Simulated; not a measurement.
## Single-point calculation of Si (part 1 of 3)

- system: Si (slab, 17 atoms in the cell)
- method: DFT PBE+D3(BJ), scalar-relativistic, plane waves, PAW, PAW set soft_1, spin-polarised

The structure derives from an entry of the Crystallography Open Database. Figures and captions count atoms from 1; the log counts them from 0 in places.

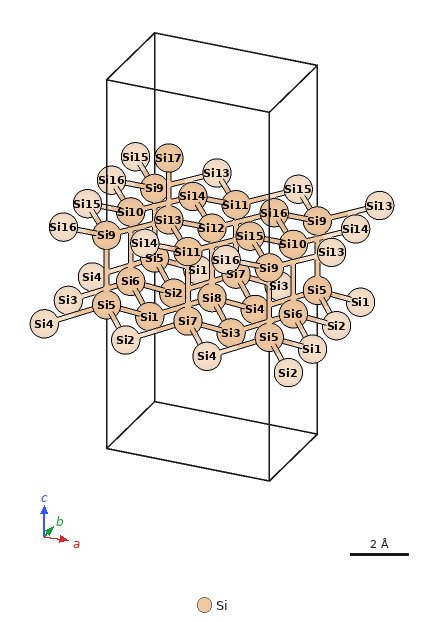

**Figure 1.** The structure as given in the input (ball-and-stick view of the cell of the calculation, with the vacuum cut short, seen slightly off an axis; neighbours outside the cell are drawn fainter; atoms are numbered from 1 in the order of the input). An atom can appear more than once, as a periodic image. Near neighbours in the periodic cell (some may lie outside the picture): Si has 3 Si at 2.31 to 2.35 Å; Si has 4 Si at 2.20 to 2.47 Å; Si has 1 Si at 2.20 Å.

### Input
```yaml
crystal:
  lattice:
    - [7.6666885204, 0.0, 0.0]
    - [-3.8333442602, 6.6395470215, 0.0]
    - [0.0, 0.0, 20.9083835104]
  atoms:
    - { symbol: Si, position: [0.1666666667, 0.3333333333, 0.1913108203] }
    - { symbol: Si, position: [0.1666666667, 0.8333333333, 0.1913108203] }
    - { symbol: Si, position: [0.6666666667, 0.3333333333, 0.1913108203] }
    - { symbol: Si, position: [0.6666666667, 0.8333333333, 0.1913108203] }
    - { symbol: Si, position: [0.0, 0.0, 0.228734953] }
    - { symbol: Si, position: [0.0, 0.5, 0.228734953] }
    - { symbol: Si, position: [0.5, 0.0, 0.228734953] }
    - { symbol: Si, position: [0.5, 0.5, 0.228734953] }
    - { symbol: Si, position: [0.0, 0.0, 0.3468742273] }
    - { symbol: Si, position: [0.0, 0.5, 0.3468742273] }
    - { symbol: Si, position: [0.5, 0.0, 0.3468742273] }
    - { symbol: Si, position: [0.5, 0.5, 0.3468742273] }
    - { symbol: Si, position: [0.3333333333, 0.1666666667, 0.3782398341] }
    - { symbol: Si, position: [0.3333333333, 0.6666666667, 0.3782398341] }
    - { symbol: Si, position: [0.8333333333, 0.1666666667, 0.3782398341] }
    - { symbol: Si, position: [0.8333333333, 0.6666666667, 0.3782398341] }
    - { symbol: Si, position: [0.3333333333, 0.1666666667, 0.4834607853], spin: 2.0 }
basis:
  ecutwfc: 420
kpoints:
  mp_grid: { grid: [6, 6, 1] }
hamiltonian:
  xc: pbe
  pseudopotentials: { kind: paw, paw: { folder: soft_1 } }
  dispersion: d3bj
scf:
  occupations: { method: gaussian, width: 0.05 }
output:
  forces: true
  eigenvalues: true
  populations: true
magnetization:
  spin_polarized: true
efield:
  axis: 3
  dipole_correction: true
  ramp_width: 0.04
```

Hardware: 1 thread of AMD EPYC (Zen 3), 32 GiB of memory available, shared host.

Launched with:
```bash
dft run input.yaml --threads 1 --pin off --max-ram 3072MiB --backend cpu --events-out ev --progress --plain --runs-dir out
```

### What the program printed
```
Engine: dft, x86_64-unknown-linux-gnu
Pseudopotentials: kind: paw
Pseudopotential: Si, paw, valence charge 4, recommended cutoff 420 eV (normal), [file]
Functional definition: PBE
  parameter kappa = 0.804
  parameter beta = 0.06672455060314922
  exchange = pbe_x(kappa = kappa, mu = beta*pi^2/3)
  correlation = pbe_c(beta = beta)
Crystal: 17 atoms, lattice volume = 1064.307 Å³
Basis set: ecut = 420 eV, 20763 PW (Γ), exchange–correlation on 108×108×288 points (8 copies of the dense FFT grid, shifted against one another)
Bands: 52, of which v1, the nominal top of the filled ones, is band 34 counted from 1 (33 counted from 0)
Symmetry: 6 space group operations
k-points: 7 of 36 (time reversal used)
Non-local potential: Si, projectors of the file, l = 0: 2, l = 1: 2, l = 2: 1
PAW form: soft (Blöchl's): semilocal exchange-correlation on the pseudo side does not see the compensation charge
PAW one-centre angular grid: Si, 110 points (default); XC on 64 Gauss nodes
Initial density: superposition of atomic densities (neutral atoms: chi_scale 0, normalization atom)
Starting moments: Σ|m| = 2 μB on 1 of 17 sites
Initial wavefunctions: pseudopotential atomic-orbital guess
Functional: x = pbe(κ = 0.804, μ = 0.2195149727645171), c = pbe(β = 0.06672455060314922)
```

Timing: the PBE+D3(BJ) single point behind this (17 atoms in its input) took 2.2 min on one thread of AMD EPYC 7R43 (Zen 3). The machine was shared, and the program was a development build.
